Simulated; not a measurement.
# Formation energy of Se_O in CaO

Se on an O site (Se_O) in CaO (Fm3̄m), in a supercell of 54 atoms. The total energies were computed with r²SCAN. Formation energies are given with chemical potentials of the pure elements. For O that is the O-rich limit. Other conditions shift all charge states alike, by an amount that depends on the compounds of Se too. Each straight piece belongs to one charge state, whose charge is the slope; dots mark the transition levels.

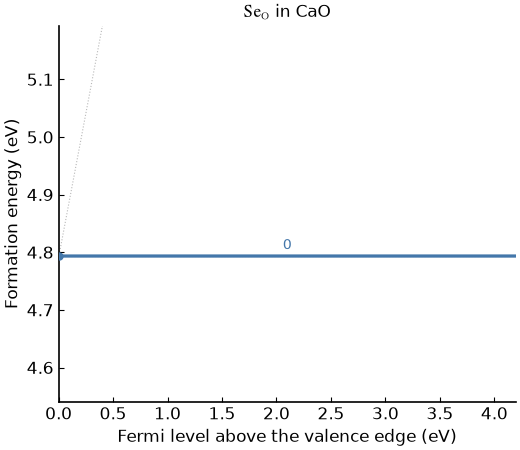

**Which charge state is the lowest with the Fermi level 2.5 eV above the valence edge, and what does the defect cost there?** 0, at 4.79 eV.

**Where is the level ε(+1/0)?** 0.00 eV above the valence edge, which is 4.19 eV below the conduction edge.

**Does it act as a donor or an acceptor when the Fermi level is in the middle of the gap?** Neither: it is neutral there.

Levels within about 0.2 eV of a band edge can't be told from shallow ones in a cell of 54 atoms. Charge states from +1 to −1 were run. In charge state −1 carriers would sit in a band of the host, so it is left out. The corrections for finite cell size reach 0.42 eV. The gap is 4.20 eV in r²SCAN, as a rule still less than the measured one. Se is taken from the pure element. If one of its compounds is more stable under these conditions, the defect costs more, by the same amount in every charge state.

Measured cost of this study's runs, whether or not they are used above, all on 4 threads of Arm Neoverse V1, shared host:

| run | level | formula | atoms | charge | k-mesh | cutoff | runs | wall time |
| --- | --- | --- | --- | --- | --- | --- | --- | --- |
| relaxation of atoms | r2SCAN, spin-polarised | Ca27SeO26 | 54 | -1 | 1×1×1 | 500 eV | 1 | 5.3 min |
| relaxation of atoms | r2SCAN | Ca27SeO26 | 54 | 0 | 1×1×1 | 500 eV | 1 | 98 s |
| relaxation of atoms | r2SCAN, spin-polarised | Ca27SeO26 | 54 | +1 | 1×1×1 | 500 eV | 1 | 6.3 min |
| SCF and bands | r2SCAN | CaO | 2 | 0 | 3×3×3 | 500 eV | 1 | 1 s |
| SCF and fields at the nuclei, from a saved state | r2SCAN, spin-polarised | Ca27SeO26 | 54 | -1 | 2×2×2 | 500 eV | 1 | 4.5 min |
| SCF, from a saved state | r2SCAN | Ca27SeO26 | 54 | 0 | 2×2×2 | 500 eV | 3 | 1.7 to 1.9 min each |
| SCF and fields at the nuclei, from a saved state | r2SCAN, spin-polarised | Ca27SeO26 | 54 | +1 | 2×2×2 | 500 eV | 1 | 6.1 min |
| SCF and bands | r2SCAN | CaO | 2 | 0 | 6×6×6 | 500 eV | 1 | 1.3 s |
| place-levels (post-processing) | r2SCAN | Ca27SeO26 | 54 | 0 | – | – | 1 | 0.31 s |

Each time is that of one step. Some steps read the files of earlier runs, which need not all be listed here.
